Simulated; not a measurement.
The system is NiI2, space group R-3m.

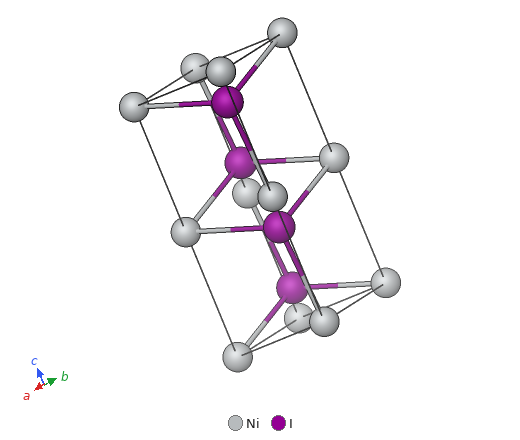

The structure (nickel light grey, iodine purple). Bonds to atoms that aren't drawn are left out. Some periodic images of atoms are drawn too.

```cif
data_structure
_symmetry_space_group_name_H-M 'P 1'
_symmetry_Int_Tables_number 1
_cell_length_a 6.9197
_cell_length_b 6.9197
_cell_length_c 13.8393
_cell_angle_alpha 32.667
_cell_angle_beta 32.667
_cell_angle_gamma 32.667
_cell_volume 171.71
loop_
_atom_site_label
_atom_site_type_symbol
_atom_site_fract_x
_atom_site_fract_y
_atom_site_fract_z
_atom_site_occupancy
Ni1 Ni 0.00000 0.00000 0.00000 1
Ni2 Ni 0.00000 0.00000 0.50000 1
I3 I 0.25000 0.25000 0.12500 1
I4 I 0.25000 0.25000 0.62500 1
I5 I 0.75000 0.75000 0.37500 1
I6 I 0.75000 0.75000 0.87500 1
```

Level of theory: PBE with U = 6 eV on Ni d; plane-wave spin-polarised DFT, collinear, default PAW files, self-consistent single point. Run with cutoff 420 eV, 8×8×4 k-mesh, Fermi-Dirac occupations, smearing width 0.1 eV, search for lower states off, initial order antiferro q=(0,0,1/2) +-, supercell matrix ([1, 0, 0], [0, 1, 0], [0, 0, 2]), start orbitals matrices of the lowest run so far, starting moments 2 -2 0 0 0 0 μB. Functional: PBE with U = 6 eV on Ni d. The cell is a database entry; whether it is the phase that this substance takes at low temperature was not checked, so the results belong to this structure alone. The program's own search for lower states was off in the run that this rests on.

The database entry behind the starting cell differs from later determinations by our own check (an axis about 0.9 % short against later determinations), so it need not match the best structure at ambient conditions.

What does the calculation give for the site moment?

Opposed moments of equal size cancel, so the cell has no net moment. Symmetry leaves 2 kinds of site among the 6 atoms, and equivalent atoms carry values of equal size. Of the site moment by atom, the largest in size is 1.53 μB, on Ni1.

Site moment by atom:

| atom | site moment (μB) |
| --- | --- |
| Ni1 | 1.53 |
| Ni2 | -1.53 |
| I3 | 0.05 |
| I4 | -0.05 |
| I5 | -0.05 |
| I6 | 0.05 |

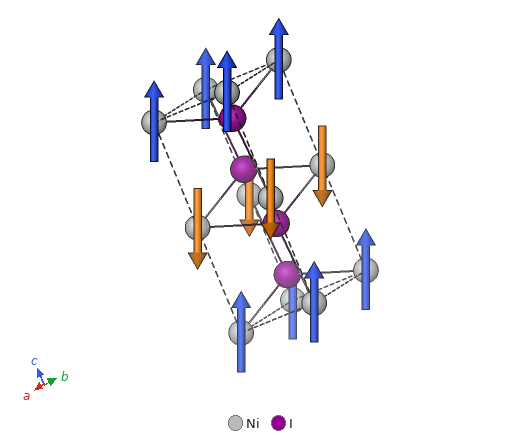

Site moment as arrows, the longest 1.53 μB. Up and down stand for the sign. Arrows give size and sign along the axis of quantisation, drawn up and down the page. The two directions have two colours.

Cost of the run (SCF, PBE+U, spin-polarised, NiI2, 6 atoms, k-mesh 8×8×4, cutoff 420 eV): 36 s of wall time on 2 threads of Arm Neoverse V2, shared host.

[Logs and program files are shortened in this print: banners, set-up blocks, solver, clock and traceback lines can be left out without a mark of their own.]

[Logs are printed without paths, hosts, clocks, repeated set-up lines and the standing remarks that a program may print on its own settings, such as how far it seeks lower states.]

[Hosts, paths, dates, database ids (printed as entryN), source tags and the programs' standing remarks are cut or masked in the printed files.]

[Where a cell is said to come from a database of computed structures, the database is the Materials Project.]
